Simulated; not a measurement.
## Polarisability and absorbance of two-dimensional ZnH2S2 (model structure)

Aim: how much light one layer of ZnH2S2 (model structure) absorbs, and at which energies. The structure is a model built here, which may or may not match a known phase.

Program: an electronic-structure code. Level of theory: DFT, PBE, plane-wave PAW, default files, scalar-relativistic, independent-particle optical response without local fields. Results are calculated unless marked as measured.

## (1) Starting point

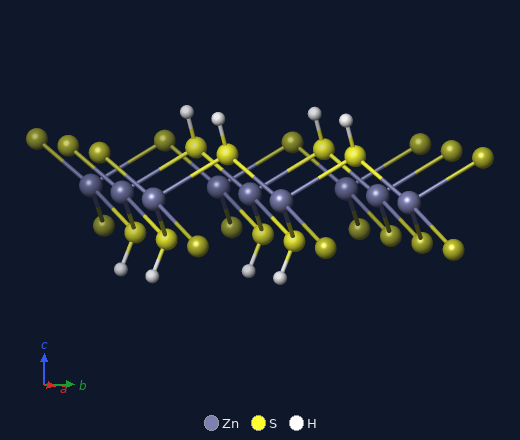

Start, viewed from the side, with the c axis up; zinc blue, sulfur yellow, hydrogen white. 2×2×1 cells are drawn. Some periodic images of atoms are drawn too.

The cell holds 5 atoms: 1 Zn, 2 S and 2 H. Its edges and angles: a = 3.942 Å, b = 3.942 Å, c = 33.445 Å, α = 90.0°, β = 90.0°, γ = 62.1°. All O replaced by S in a single layer of ZnH2O2. Vacuum lies along c. The height across the vacuum is the one that the program set for its solve, not the one typed.

## (2) Relaxation

Spectra hang on bond lengths, so the cell is first brought to its minimum.

This step: DFT, PBE, plane-wave PAW, default files, scalar-relativistic, relaxation.

Contents of input.yaml:

```yaml
crystal:
  lattice:
    - [3.94244933, 0.0, 0.0]
    - [1.84706976, 3.48299298, 0.0]
    - [0.0, 0.0, 19.94594595]
  atoms:
    - { symbol: Zn, position: [0.0, 0.0, 0.5] }
    - { symbol: S, position: [0.35862698, 0.25933298, 0.43365282] }
    - { symbol: S, position: [0.74066702, 0.64137302, 0.56634718] }
    - { symbol: H, position: [0.46454959, 0.12078159, 0.37910964] }
    - { symbol: H, position: [0.87921841, 0.53545041, 0.62089036] }
  periodic: [true, true, false]
kpoints:
  mp_grid: { grid: [8, 8, 1] }
scf:
  occupations: { method: fermi_dirac, width: 0.05 }
hamiltonian:
  xc: pbe
  pseudopotentials: { kind: paw }
output:
  forces: true
  stress: true
relax:
  f_tol: 0.02
  max_steps: 50
  cell: {}
```

Command:

```console
$ dft run input.yaml --threads 4 --pin off --max-ram 8192MiB --backend cpu --events-out ev --progress --plain --runs-dir out
```

Numbers of over 12 decimals in the logs are rounded to 6 here.

Output:

```text
Warning: crystal.periodic: the lattice vector that does not repeat stood 0.000° off the slab's normal, 19.946 Å along it as the deck builds it. The run solves the slab on a vector along the normal, 33.445 Å long, with every atom where it was (on the deck's vector they left 15.12 Å outside them, and the widest stretch free of ions among them is 1.32 Å). A fractional position that the run reports is one of the run's ce [...]
crystal.periodic: the lattice vector that does not repeat stood 0.000° off the slab's normal, 19.946 Å along it as the deck builds it. The run solves the slab on a vector along the normal, 33.445 Å long, with every atom where it was (on the deck's vector they left 15.12 Å outside them, and the widest stretch free of ions among them is 1.32 Å). A fractional position that the run reports is one of the run's cell, which [...]
Engine: dft, x86_64-unknown-linux-gnu
Pseudopotentials: kind: paw
Pseudopotential: Zn, paw, valence charge 12, recommended cutoff 420 eV (normal), Zn.paw
Pseudopotential: S, paw, valence charge 6, recommended cutoff 420 eV (normal), S.paw
Pseudopotential: H, paw, valence charge 1, recommended cutoff 420 eV (normal), H.paw
Functional definition: PBE
  parameter kappa = 0.804
  parameter beta = 0.066725
  exchange = pbe_x(kappa = kappa, mu = beta*pi^2/3)
  correlation = pbe_c(beta = beta)
Crystal: 5 atoms, lattice volume = 459.252 Å³
Basis set: ecut = 420 eV, 9063 PW (Γ), exchange–correlation on 54×54×450 points (8 copies of the dense FFT grid, shifted against one another)
Bands: 18, of which v1, the nominal top of the filled ones, is band 13 counted from 1 (12 counted from 0)
Symmetry: 2 space group operations
Space group: C2 (ITA 5), of the structure as read, at distance tolerance 7.7e-5 Å
k-points: 21 of 64 (time reversal used)
Non-local potential: Zn, projectors of the file, l = 0: 2, l = 1: 2, l = 2: 3, l = 3: 1
Non-local potential: S, projectors of the file, l = 0: 2, l = 1: 2, l = 2: 2
Non-local potential: H, projectors of the file, l = 0: 2, l = 1: 1
PAW form: soft (Blöchl's): semilocal exchange-correlation on the pseudo side does not see the compensation charge
PAW one-centre angular grid: Zn, 590 points (default); XC on 64 Gauss nodes
PAW one-centre angular grid: S, 110 points (default); XC on 64 Gauss nodes
PAW one-centre angular grid: H, 110 points (default); XC on 64 Gauss nodes
Initial density: superposition of atomic densities (neutral atoms: chi_scale 0, normalization atom), corrected by the library's trained network
Initial wavefunctions: pseudopotential atomic-orbital guess
Functional: x = pbe(κ = 0.804, μ = 0.219515), c = pbe(β = 0.066725)
SCF iter   1: F=—  HF=-5155.358840 eV  |F-HF|=—  |Δ(HF+E_count)|=         —  Δρ=8.85e-4  dr2=1.38e-2  ethr=1.77e-3  ⟨swp⟩=12.1  Hψ=3359  notcnv=0
preconditioner: auto → none  [insulator: Δε(μ)=2.889 eV  Ē_g=10.783 eV  σ=0.050 eV  W_gap=1.00  n_scr=16 (ndim 8)  ℏωp=8.8 eV  f_vac=0.792  D(μ)=0.00/eV (n_scr^D=0)  ε∞_Penn≈1.7]
SCF iter   2: F=—  HF=-5155.357236 eV  |F-HF|=—  |Δ(HF+E_count)|=   1.60e-3  Δρ=5.35e-4  dr2=3.23e-3  ethr=5.30e-5  ⟨swp⟩=2.3  Hψ=800  notcnv=0  defer=20
SCF iter   3: F=—  HF=-5155.357823 eV  |F-HF|=—  |Δ(HF+E_count)|=   5.88e-4  Δρ=2.73e-4  dr2=1.03e-3  ethr=1.24e-5  ⟨swp⟩=2.1  Hψ=662  notcnv=0  defer=20
SCF iter   4: F=—  HF=-5155.357938 eV  |F-HF|=—  |Δ(HF+E_count)|=   1.15e-4  Δρ=9.23e-5  dr2=9.67e-5  ethr=3.95e-6  ⟨swp⟩=2.4  Hψ=661  notcnv=0  defer=20
SCF iter   5: F=—  HF=-5155.357994 eV  |F-HF|=—  |Δ(HF+E_count)|=   5.60e-5  Δρ=4.24e-5  dr2=6.60e-6  ethr=3.72e-7  ⟨swp⟩=2.8  Hψ=717  notcnv=0  defer=20
SCF iter   6: F=—  HF=-5155.358002 eV  |F-HF|=—  |Δ(HF+E_count)|=   7.74e-6  Δρ=2.16e-5  dr2=1.44e-6  ethr=2.54e-8  ⟨swp⟩=2.6  Hψ=683  notcnv=0  defer=20
SCF iter   7: F=-5155.358002 eV  HF=-5155.358002 eV  |F-HF|=7.25e-10  |Δ(HF+E_count)|=   8.44e-8  Δρ=4.31e-6  dr2=8.60e-8  ethr=3.85e-10  ⟨swp⟩=4.5  Hψ=1899  notcnv=0
SCF 1 converged in 7 iterations: F = -5155.358002 eV  dr2 = 8.60e-8
  greatest PAW one-centre occupation: 0.988 electrons in one spin orbital (limit 2), on the Zn atom at site 0 (counted from 0), in its partial waves of l = 2
relax step   1: F+E_penalty+E_count = -5155.35800190 eV  Δ(F+E_penalty+E_count) = +0.000e0 eV  max|allowed force component| = 5.675e0 eV/Å  Δτ_max = 0.0000 Å  P = -0.248 N/m  Ω = 459.252 Å³  fix = [c, alpha, beta]  reactions: c +0.000 N/m; alpha +0.000, beta +0.000 N/m/rad  (7 SCF iters, dr2 threshold 1.00e-7 eV, accepted)
Crystal: 5 atoms, lattice volume = 457.590 Å³
Basis set: ecut = 420 eV, 9003 PW (Γ), exchange–correlation on 54×54×450 points (8 copies of the dense FFT grid, shifted against one another)
Initial density: handed on by an earlier stage of this run
Initial wavefunctions: those handed on with the density
iter 1 solved again at ethr=9.23e-4 eV; its pass at ethr=3.10e-3 eV (dr2=2.40e-1 eV) is discarded
SCF iter   1: F=—  HF=-5156.125706 eV  |F-HF|=—  |Δ(HF+E_count)|=         —  Δρ=9.62e-3  dr2=2.48e-1  ethr=9.23e-4  ⟨swp⟩=1.2  Hψ=2921  notcnv=0
preconditioner: auto → Resta (q_TF=auto, 1.692 Å⁻¹)  ε∞=1.7  [insulator: Δε(μ)=2.866 eV  Ē_g=10.722 eV  σ=0.050 eV  W_gap=1.00  n_scr=18 (ndim 8)  ℏωp=8.9 eV  f_vac=0.803  D(μ)=0.00/eV (n_scr^D=0)  ε∞_Penn≈1.7  vacuum switching on, ρ_ref=8.3e-3 e/Å³]
SCF iter   2: F=—  HF=-5156.094190 eV  |F-HF|=—  |Δ(HF+E_count)|=   3.15e-2  Δρ=4.44e-3  dr2=3.90e-2  ethr=9.23e-4  ⟨swp⟩=3.1  Hψ=747  notcnv=0
SCF iter   3: F=—  HF=-5156.095690 eV  |F-HF|=—  |Δ(HF+E_count)|=   1.50e-3  Δρ=1.88e-3  dr2=7.47e-3  ethr=1.50e-4  ⟨swp⟩=2.7  Hψ=846  notcnv=0  defer=15
SCF iter   4: F=—  HF=-5156.096671 eV  |F-HF|=—  |Δ(HF+E_count)|=   9.81e-4  Δρ=5.72e-4  dr2=8.60e-4  ethr=2.87e-5  ⟨swp⟩=2.1  Hψ=711  notcnv=0  defer=19
SCF iter   5: F=—  HF=-5156.096250 eV  |F-HF|=—  |Δ(HF+E_count)|=   4.22e-4  Δρ=1.11e-4  dr2=5.75e-5  ethr=3.31e-6  ⟨swp⟩=2.8  Hψ=672  notcnv=0  defer=19
SCF iter   6: F=—  HF=-5156.096250 eV  |F-HF|=—  |Δ(HF+E_count)|=   7.77e-7  Δρ=2.92e-5  dr2=4.68e-6  ethr=2.21e-7  ⟨swp⟩=2.9  Hψ=737  notcnv=0  defer=19
SCF iter   7: F=-5156.096253 eV  HF=-5156.096252 eV  |F-HF|=1.23e-7  |Δ(HF+E_count)|=   2.08e-6  Δρ=4.98e-6  dr2=1.09e-7  ethr=1.92e-9  ⟨swp⟩=4.5  Hψ=1866  notcnv=0
SCF 2 converged in 7 iterations: F = -5156.096253 eV  dr2 = 1.09e-7
  greatest PAW one-centre occupation: 0.987 electrons in one spin orbital (limit 2), on the Zn atom at site 0 (counted from 0), in its partial waves of l = 2
[...]
relax step  11: F+E_penalty+E_count = -5156.85501330 eV  Δ(F+E_penalty+E_count) = -1.004e-2 eV  max|allowed force component| = 6.781e-2 eV/Å  Δτ_max = 0.0486 Å  P = -0.046 N/m  Ω = 481.920 Å³  energy of the carried Pulay correction = -2.416e-3 eV  fix = [c, alpha, beta]  reactions: c -0.000 N/m; alpha +0.000, beta +0.000 N/m/rad  (6 SCF iters, dr2 threshold 5.00e-7 eV, accepted)
relax step  12: F+E_penalty+E_count = -5156.81669940 eV  Δ(F+E_penalty+E_count) = +3.831e-2 eV  max|allowed force component| = 6.118e-1 eV/Å  Δτ_max = 0.0726 Å  P = +0.879 N/m  Ω = 473.484 Å³  energy of the carried Pulay correction = -1.530e-3 eV  fix = [c, alpha, beta]  (7 SCF iters, dr2 threshold 2.87e-7 eV, rejected (line search))
relax step  13: F+E_penalty+E_count = -5156.85597510 eV  Δ(F+E_penalty+E_count) = -9.618e-4 eV  max|allowed force component| = 3.992e-2 eV/Å  Δτ_max = 0.0351 Å  P = -0.141 N/m  Ω = 479.521 Å³  energy of the carried Pulay correction = -2.166e-3 eV  fix = [c, alpha, beta]  reactions: c -0.000 N/m; alpha +0.000, beta +0.000 N/m/rad  (10 SCF iters, accepted)
relax step  14: F+E_penalty+E_count = -5156.85706805 eV  Δ(F+E_penalty+E_count) = -1.093e-3 eV  max|allowed force component| = 1.042e-2 eV/Å  Δτ_max = 0.0403 Å  P = -0.036 N/m  Ω = 479.798 Å³  energy of the carried Pulay correction = -2.195e-3 eV  fix = [c, alpha, beta]  reactions: c -0.000 N/m; alpha +0.000, beta +0.000 N/m/rad  (6 SCF iters, dr2 threshold 9.96e-8 eV, accepted)
relax step  15: F+E_penalty+E_count = -5156.89136756 eV  Δ(F+E_penalty+E_count) = -3.430e-2 eV  max|allowed force component| = 1.264e-2 eV/Å  Δτ_max = 0.0000 Å  P = +0.309 N/m  Ω = 479.798 Å³  fix = [c, alpha, beta]  reactions: c +0.000 N/m; alpha -0.000, beta -0.000 N/m/rad  stress off target by 6.89e-1 N/m on what of the cell is left free  SCF on the basis re-selected at this cell (its energy is not comparable with the rows above)  (9 SCF iters)
relax step  16: F+E_penalty+E_count = -5156.90676481 eV  Δ(F+E_penalty+E_count) = -1.540e-2 eV  max|allowed force component| = 3.027e-2 eV/Å  Δτ_max = 0.0397 Å  P = +0.297 N/m  Ω = 485.528 Å³  energy of the carried Pulay correction = -4.645e-4 eV  fix = [c, alpha, beta]  reactions: c +0.000 N/m; alpha -0.000, beta -0.000 N/m/rad  (6 SCF iters, dr2 threshold 5.00e-7 eV, accepted)
relax step  17: F+E_penalty+E_count = -5156.91683913 eV  Δ(F+E_penalty+E_count) = -1.007e-2 eV  max|allowed force component| = 1.033e-1 eV/Å  Δτ_max = 0.0772 Å  P = +0.212 N/m  Ω = 493.072 Å³  energy of the carried Pulay correction = -1.114e-3 eV  fix = [c, alpha, beta]  reactions: c +0.000 N/m; alpha -0.000, beta -0.000 N/m/rad  (6 SCF iters, dr2 threshold 3.26e-7 eV, accepted)
relax step  18: F+E_penalty+E_count = -5156.91782753 eV  Δ(F+E_penalty+E_count) = -9.884e-4 eV  max|allowed force component| = 2.839e-2 eV/Å  Δτ_max = 0.0198 Å  P = +0.049 N/m  Ω = 495.785 Å³  energy of the carried Pulay correction = -1.358e-3 eV  fix = [c, alpha, beta]  reactions: c +0.000 N/m; alpha -0.000, beta -0.000 N/m/rad  (5 SCF iters, dr2 threshold 5.00e-7 eV, accepted)
relax step  19: F+E_penalty+E_count = -5156.91799361 eV  Δ(F+E_penalty+E_count) = -1.661e-4 eV  max|allowed force component| = 1.797e-2 eV/Å  Δτ_max = 0.0134 Å  P = -0.007 N/m  Ω = 495.639 Å³  energy of the carried Pulay correction = -1.343e-3 eV  fix = [c, alpha, beta]  reactions: c -0.000 N/m; alpha +0.000, beta +0.000 N/m/rad  (6 SCF iters, dr2 threshold 5.04e-8 eV, accepted)
iter 1 solved again at ethr=3.07e-6 eV; its pass at ethr=3.10e-3 eV (dr2=7.98e-4 eV) is discarded
SCF iter   1: F=—  HF=-5156.913021 eV  |F-HF|=—  |Δ(HF+E_count)|=         —  Δρ=2.24e-4  dr2=8.61e-6  ethr=3.07e-6  ⟨swp⟩=3.9  Hψ=4291  notcnv=0
preconditioner: auto → Resta (q_TF=auto, 1.669 Å⁻¹)  ε∞=1.6  [insulator: Δε(μ)=3.752 eV  Ē_g=10.882 eV  σ=0.050 eV  W_gap=1.00  n_scr=28 (ndim 8)  ℏωp=8.5 eV  f_vac=0.799  D(μ)=0.00/eV (n_scr^D=0)  ε∞_Penn≈1.6  vacuum switching on, ρ_ref=8.6e-3 e/Å³]
SCF iter   2: F=—  HF=-5156.918379 eV  |F-HF|=—  |Δ(HF+E_count)|=   5.36e-3  Δρ=1.12e-4  dr2=2.23e-6  ethr=3.31e-8  ⟨swp⟩=3.1  Hψ=881  notcnv=0
SCF iter   3: F=—  HF=-5156.920530 eV  |F-HF|=—  |Δ(HF+E_count)|=   2.15e-3  Δρ=1.44e-5  dr2=4.58e-7  ethr=8.57e-9  ⟨swp⟩=2.2  Hψ=739  notcnv=0
SCF iter   4: F=—  HF=-5156.920596 eV  |F-HF|=—  |Δ(HF+E_count)|=   6.51e-5  Δρ=1.87e-6  dr2=6.39e-9  ethr=1.76e-9  ⟨swp⟩=2.3  Hψ=597  notcnv=0
SCF iter   5: F=—  HF=-5156.920598 eV  |F-HF|=—  |Δ(HF+E_count)|=   2.05e-6  Δρ=5.41e-7  dr2=1.07e-9  ethr=2.46e-11  ⟨swp⟩=3.0  Hψ=820  notcnv=0
SCF iter   6: F=—  HF=-5156.920598 eV  |F-HF|=—  |Δ(HF+E_count)|=   1.41e-8  Δρ=4.14e-7  dr2=5.88e-10  ethr=4.12e-12  ⟨swp⟩=2.2  Hψ=645  notcnv=0
SCF iter   7: F=—  HF=-5156.920598 eV  |F-HF|=—  |Δ(HF+E_count)|=   1.39e-8  Δρ=1.52e-7  dr2=8.32e-11  ethr=2.26e-12  ⟨swp⟩=2.7  Hψ=622  notcnv=0
SCF iter   8: F=-5156.920598 eV  HF=-5156.920598 eV  |F-HF|=1.39e-9  |Δ(HF+E_count)|=   7.22e-9  Δρ=3.59e-8  dr2=5.94e-12  ethr=1.00e-12  ⟨swp⟩=7.4  Hψ=2078  notcnv=0
SCF 20 converged in 8 iterations: F = -5156.920598 eV  dr2 = 5.94e-12
relax step  20: F+E_penalty+E_count = -5156.92059759 eV  Δ(F+E_penalty+E_count) = -2.604e-3 eV  max|allowed force component| = 1.830e-2 eV/Å  Δτ_max = 0.0000 Å  P = +0.002 N/m  Ω = 495.639 Å³  fix = [c, alpha, beta]  reactions: c +0.000 N/m; alpha -0.000, beta -0.000 N/m/rad  stress off target by 2.76e-2 N/m on what of the cell is left free  SCF on the basis re-selected at this cell (its energy is not comparable with the rows above)  (8 SCF iters)
basis re-selected at this cell: Δ(F+E_penalty+E_count) = -2.604e-3 eV, ΔP = +0.008 N/m vs the last step (what re-selecting the basis moved, of the pressure what is left beyond the Pulay correction that the steps carried, after the strain that the cell walked since its last selection, with what the two solves' SCF thresholds leave and, on support functions, any second-order correction that the steps lacked; it is no m [...]
SCF converged after 8 iterations
Free energy (F): -5156.920598 eV
Harris-Foulkes:  -5156.920598 eV  (|F-HF|=1.39e-9)
Internal energy: -5156.920598 eV  (E = F + TS)
E sigma→0 (E₀):  -5156.920598 eV
Fermi energy:    -4.381222 eV
--- Per-component energies (eV) ---
  E_band       = -292.880499
  E_kinetic    = 369.857366
  E_local      = -31393.251643  (includes V_loc(G=0)·N_el)
  E_nonlocal   = 674.658558
  E_hartree    = 15356.390835
  E_xc         = -347.971132
  E_vxc        = -248.027971  (∫ρ·V_xc dr)
  E_paw        = -3030.073454  (= ΣΔE_a)
  E_vpaw       = -408.895665  (= ΣTr[D̂ρ^β])
  E_aug_tail   = -0.002708  (compensation charges beyond the density's cutoff)
  E_ewald      = 13213.471579
  E_smearing   = -0.000000  (= −TS)
  E_closure    = 0.000000  (closes the sum)
  Σ components = -5156.920598   (vs F -5156.920598, Δ=0.00e0)
--- Forces (eV/Å), atoms counted from 1 ---
  atom   1  Zn     0.01100867    -0.01829889     0.00000000
  atom   2  S     -0.00776872     0.00705101     0.00147929
  atom   3  S     -0.00258957     0.01016680    -0.00147929
  atom   4  H      0.00039816     0.00097536     0.00401037
  atom   5  H     -0.00104823     0.00010521    -0.00401037
  max |Σ_I F_I| component: 4.98e-7 eV/Å
--- 2D stress c σ (N/m, compression-positive) ---
       -0.010653      -0.023031      -0.000000
       -0.023031       0.013774       0.000000
       -0.000000       0.000000       0.000000
  P = ½ c Tr σ = 0.0016 N/m
--- Relaxed structure (18 steps of the walk, 17 accepted, 2 SCFs on fresh bases) ---
  F+E_penalty+E_count = -5156.92059759 eV   max|allowed force component| = 1.830e-2 eV/Å   (the final SCF, on the basis selected at the relaxed cell)
  cell:  # Å, volume = 495.6391 Å³
    - [3.741855, -0.905124, 0]
    - [0.953449, 3.729834, 0]
    - [0, 0, 33.445090]
  atoms:
    - { symbol: Zn, position: [-0.160703, 0.160703, 0.298189] }
    - { symbol: S, position: [0.337877, 0.201286, 0.257321] }
    - { symbol: S, position: [0.798714, 0.662123, 0.339058] }
    - { symbol: H, position: [0.342868, -0.124306, 0.241690] }
    - { symbol: H, position: [1.124306, 0.657132, 0.354689] }
```

Run time: 46 s. Hardware: 4 threads of Intel Xeon 6975P-C (Granite Rapids), shared host; peak memory 0.78 GiB; 2.8 min of CPU time.

With the open boundary the program solves in a cell lengthened to 33.4 Å along the normal; volumes below are of that cell.

The steps of the relaxation:

```tsv
step	energy less that of the first step (eV)	largest force component (eV/Å)	volume (Å³)
1	0.0000	5.6749	459.25
2	-0.7383	1.6075	457.59
3	-0.8268	0.6675	454.79
4	-0.9460	0.4051	452.77
5	-1.0555	0.3325	453.32
6	-1.1444	0.8331	454.23
7	-1.2889	0.4566	462.10
8	-1.3967	0.1882	468.83
9	-1.4483	0.1178	471.54
10	-1.4870	0.2917	474.82
11	-1.4970	0.0678	481.92
12	-1.4587	0.6118	473.48
13	-1.4980	0.0399	479.52
14	-1.4991	0.0104	479.80
15*	-1.5334	0.0126	479.80
16	-1.5488	0.0303	485.53
17	-1.5588	0.1033	493.07
18	-1.5598	0.0284	495.79
19	-1.5600	0.0180	495.64
20*	-1.5626	0.0183	495.64
```

Relaxation steps marked * repeat the geometry before them on a plane-wave basis chosen anew for their cell, so energy and pressure can jump there. Relaxation step 12 was tried and not accepted.

Forces are held to the 2 operations that the run works with; a distortion that breaks them can't arise in this run.

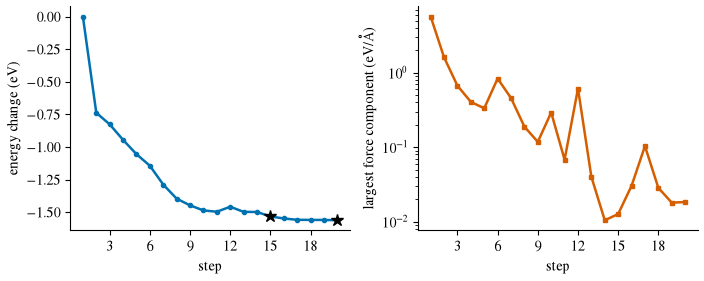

Energy and largest force along the relaxation. Stars mark steps on a basis chosen anew.

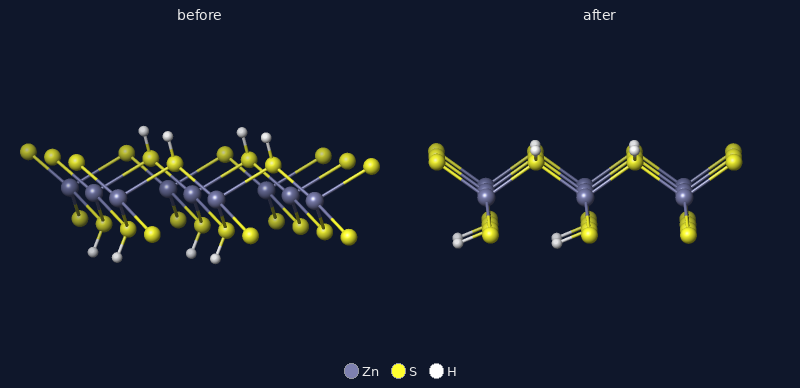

Before and after, at one scale.

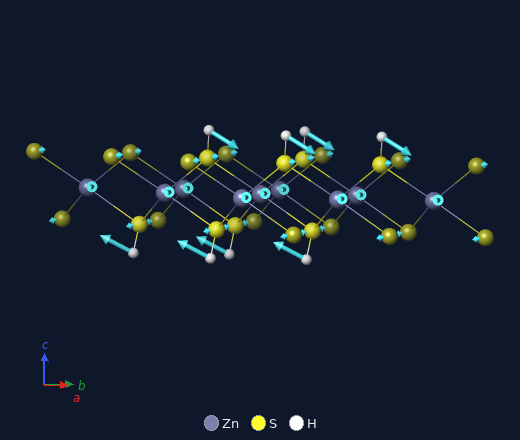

Displacements in the relaxation, exaggerated, measured against the changing cell; the longest in the cell stands for 1.18 Å. 2×2×1 cells are drawn. Some periodic images of atoms are drawn too.

```tsv
cell as run	before	after	change
a (Å)	3.942	3.850	-2.4 %
b (Å)	3.942	3.850	-2.4 %
γ (°)	62.06	89.26	+43.8 %
```

The atoms that moved most (Å, along periodic axes as changes of fractional coordinates times the final cell, across vacuum about the mean position):

```tsv
atom	dx	dy	dz	length
H5	1.033	0.232	-0.522	1.180
H4	-0.689	-0.804	0.522	1.180
Zn1	-0.448	0.745	0.000	0.869
S2	-0.133	-0.198	-0.044	0.242
S3	0.237	0.025	0.044	0.242
```

Final coordinates:

```xyz
5
Lattice="3.7419 -0.9051 0.0000 0.9534 3.7298 0.0000 0.0000 0.0000 33.4451" Properties=species:S:1:pos:R:3
Zn   -0.4481    0.7449    9.9730
S     1.4562    0.4449    8.6061
S     3.6200    1.7467   11.3398
H     1.1644   -0.7740    8.0834
H     4.8335    1.4334   11.8626
```

The relaxation ends with a largest force component of 0.018 eV/Å.

(Continued in part 2 of 2.)

[Logs are printed without paths, hosts, clocks, repeated set-up lines and the standing remarks that a program may print on its own settings, such as how far it seeks lower states.]

[Hosts, paths, dates, database ids (printed as entryN), source tags and the programs' standing remarks are cut or masked in the printed files.]
